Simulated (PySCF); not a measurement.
# UBP86/6-31G(d) (spherical functions) run of Si2H4Cl (SMILES [SiH2][SiH2]Cl)

What is the vertical ionisation energy of Si2H4Cl at UBP86/6-31G* (spherical functions)? Input form: a Python script.

The results are computed with PySCF 2.14.0.

**1. The structure to begin with**

Si2H4Cl: 7 atoms, total charge 0, spin state doublet. SMILES: `[SiH2][SiH2]Cl`. The shape is that of a PBE0-D4/def2-TZVP optimisation. This is one conformer, not always the lowest.

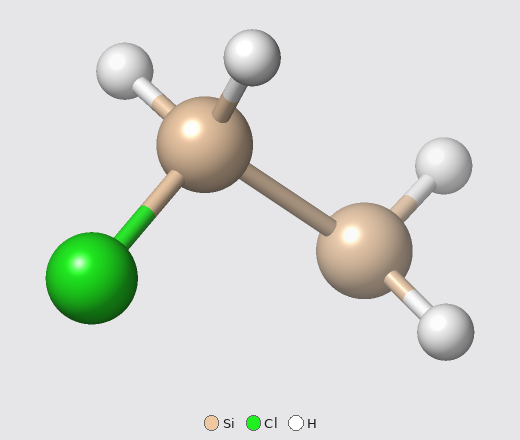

Viewed from a chosen angle; silicon light orange, chlorine green, hydrogen white.

**2. A single-point energy at UBP86/6-31G(d) (spherical functions)**

start.xyz

```xyz
7

Si    -1.304600     0.197100    -0.490100
Si     0.776300    -0.077600     0.507200
Cl     0.893700    -2.004700     1.231800
H     -1.568700    -0.750400    -1.605500
H     -1.580900     1.597700    -0.913100
H      0.925300     0.861100     1.647000
H      1.920200     0.108800    -0.423000
```

input.py

```python
from pyscf import gto, dft

molecule = gto.Mole()
molecule.atom = 'start.xyz'
molecule.charge = 0
molecule.basis = '6-31g*'
molecule.max_memory = 1860
molecule.spin = 1
molecule.verbose = 4
molecule.build()

mf = dft.UKS(molecule)
mf.xc = 'bp86'
mf.conv_tol = 1e-10
mf.grids.level = 5
mf.kernel()
if not mf.converged:
    mf = mf.newton().run(mf.mo_coeff, mf.mo_occ)

energy = mf.e_tot
print('E = %.10f Eh' % energy)
```

Run with:

```sh
OMP_NUM_THREADS=1 python input.py
```

Output:

```text
PySCF version 2.14.0

[INPUT] num. atoms = 7
[INPUT] num. electrons = 49
[INPUT] charge = 0
[INPUT] spin (= nelec alpha-beta = 2S) = 1
[INPUT] symmetry False subgroup None
[INPUT] Mole.unit = angstrom
[INPUT] Symbol           X                Y                Z      unit          X                Y                Z       unit  Magmom
[INPUT]  1 Si    -1.304600000000   0.197100000000  -0.490100000000 AA   -2.465336702108   0.372465019152  -0.926154773649 Bohr   0.0
[INPUT]  2 Si     0.776300000000  -0.077600000000   0.507200000000 AA    1.466994390500  -0.146642747266   0.958469090379 Bohr   0.0
[INPUT]  3 Cl     0.893700000000  -2.004700000000   1.231800000000 AA    1.688848237524  -3.788333961916   2.327764640239 Bohr   0.0
[INPUT]  4 H     -1.568700000000  -0.750400000000  -1.605500000000 AA   -2.964413371605  -1.418050483874  -3.033955292989 Bohr   0.0
[INPUT]  5 H     -1.580900000000   1.597700000000  -0.913100000000 AA   -2.987468030325   3.019215429218  -1.725508924340 Bohr   0.0
[INPUT]  6 H      0.925300000000   0.861100000000   1.647000000000 AA    1.748563583060   1.627243165863   3.112378927159 Bohr   0.0
[INPUT]  7 H      1.920200000000   0.108800000000  -0.423000000000 AA    3.628652104390   0.205602202353  -0.799354150691 Bohr   0.0

nuclear repulsion = 181.627483084074
number of shells = 32
number of NR pGTOs = 169
number of NR cGTOs = 62
basis = 6-31g*
ecp = {}

******** <class 'pyscf.dft.uks.UKS'> ********
method = UKS
initial guess = minao
damping factor = 0
level_shift factor = 0
DIIS = <class 'pyscf.scf.diis.CDIIS'>
diis_start_cycle = 1
diis_space = 8
diis_damp = 0
SCF conv_tol = 1e-10
SCF conv_tol_grad = None
SCF max_cycles = 50
direct_scf = True
direct_scf_tol = 1e-13
number electrons alpha = 25  beta = 24
XC library pyscf.dft.libxc version 7.0.0
    S. Lehtola, C. Steigemann, M. J.T. Oliveira, and M. A.L. Marques.,  SoftwareX 7, 1–5 (2018)
XC functionals = bp86
    A. D. Becke.,  Phys. Rev. A 38, 3098 (1988)
    J. P. Perdew.,  Phys. Rev. B 33, 8822 (1986)
radial grids:
    Treutler-Ahlrichs [JCP 102, 346 (1995); DOI:10.1063/1.469408] (M4) radial grids

becke partition: Becke, JCP 88, 2547 (1988); DOI:10.1063/1.454033
pruning grids: <function nwchem_prune>
grids dens level: 5
symmetrized grids: False
atomic radii adjust function: <function treutler_atomic_radii_adjust>
small_rho_cutoff = 0
Set gradient conv threshold to 1e-05
tot grids = 224312
init E= -1041.60182996294
[... the frontier-level lines of each cycle are left out ...]

cycle= 1 E= -1041.59607578861  delta_E= 0.00575  |g|= 0.168  |ddm|= 1.69
cycle= 2 E= -1041.57799907881  delta_E= 0.0181  |g|= 0.24  |ddm|= 0.615
cycle= 3 E= -1041.6154841663  delta_E= -0.0375  |g|= 0.0235  |ddm|= 0.394
cycle= 4 E= -1041.61592932529  delta_E= -0.000445  |g|= 0.00791  |ddm|= 0.0587
cycle= 5 E= -1041.6159826027  delta_E= -5.33e-05  |g|= 0.00207  |ddm|= 0.0191
cycle= 6 E= -1041.61598656801  delta_E= -3.97e-06  |g|= 0.000551  |ddm|= 0.00509
cycle= 7 E= -1041.61598686051  delta_E= -2.92e-07  |g|= 0.000161  |ddm|= 0.00143
cycle= 8 E= -1041.61598688528  delta_E= -2.48e-08  |g|= 6.25e-05  |ddm|= 0.000457
cycle= 9 E= -1041.61598688754  delta_E= -2.26e-09  |g|= 1.42e-05  |ddm|= 0.000123
cycle= 10 E= -1041.61598688874  delta_E= -1.2e-09  |g|= 5.28e-06  |ddm|= 3.39e-05
cycle= 11 E= -1041.61598688877  delta_E= -2.27e-11  |g|= 9.78e-07  |ddm|= 1.18e-05
Extra cycle  E= -1041.61598688877  delta_E= -9.09e-13  |g|= 8.87e-07  |ddm|= 3.46e-06
converged SCF energy = -1041.61598688877  <S^2> = 0.75276774  2S+1 = 2.0027658
E = -1041.6159868888 Eh
```

Wall time 20 s (1 thread of Arm Neoverse V1, shared host); peak memory 0.36 GiB.

**3. The singlet cation**

calc.py

```python
from pyscf import gto, dft

mol = gto.M(
    atom='''
Si    -2.465337     0.372465    -0.926155
Si     1.466994    -0.146643     0.958469
Cl     1.688848    -3.788334     2.327765
H     -2.964413    -1.418050    -3.033955
H     -2.987468     3.019215    -1.725509
H      1.748564     1.627243     3.112379
H      3.628652     0.205602    -0.799354
''',
    unit='bohr',
    max_memory=1860,
    basis='6-31g*',
    charge=1,
    verbose=3,
)

myscf = dft.RKS(mol)
myscf.xc = 'bp86'
myscf.grids.level = 5
myscf.conv_tol = 1e-10
myscf.kernel()
if not myscf.converged:
    myscf = myscf.newton().run(myscf.mo_coeff, myscf.mo_occ)

e_tot = myscf.e_tot
print('E = %.10f Eh' % e_tot)
```

Run with:

```sh
OMP_NUM_THREADS=1 python calc.py
```

Output:

```text
converged SCF energy = -1041.29976177084
E = -1041.2997617708 Eh
```

It took 13 s on 1 thread of Arm Neoverse V1, shared host; peak memory 0.33 GiB.

**4. Summary of results**

Level: UBP86/6-31G* (spherical functions).

```
                                           quantity           value
                      doublet Si2H4Cl: total energy  -1041.61599 Eh
                     doublet Si2H4Cl: dipole moment          1.64 D
doublet Si2H4Cl: HOMO energy (highest over α and β)        -5.49 eV
 doublet Si2H4Cl: LUMO energy (lowest over α and β)        -3.87 eV
                              doublet Si2H4Cl: ⟨S²⟩           0.753
                       singlet cation: total energy  -1041.29976 Eh
                        singlet cation: HOMO energy       -12.23 eV
                        singlet cation: LUMO energy       -11.50 eV
                      singlet cation: HOMO–LUMO gap         0.73 eV
 vertical ionisation energy (to the singlet cation)        8.605 eV
```

**Reading.** The vertical ionisation energy comes to 8.60 eV (830 kJ/mol). Only the singlet of the ionised species was computed; a triplet could lie lower. Mulliken charges (doublet Si2H4Cl) run from -0.22 on Cl3 to +0.25 on Si2.
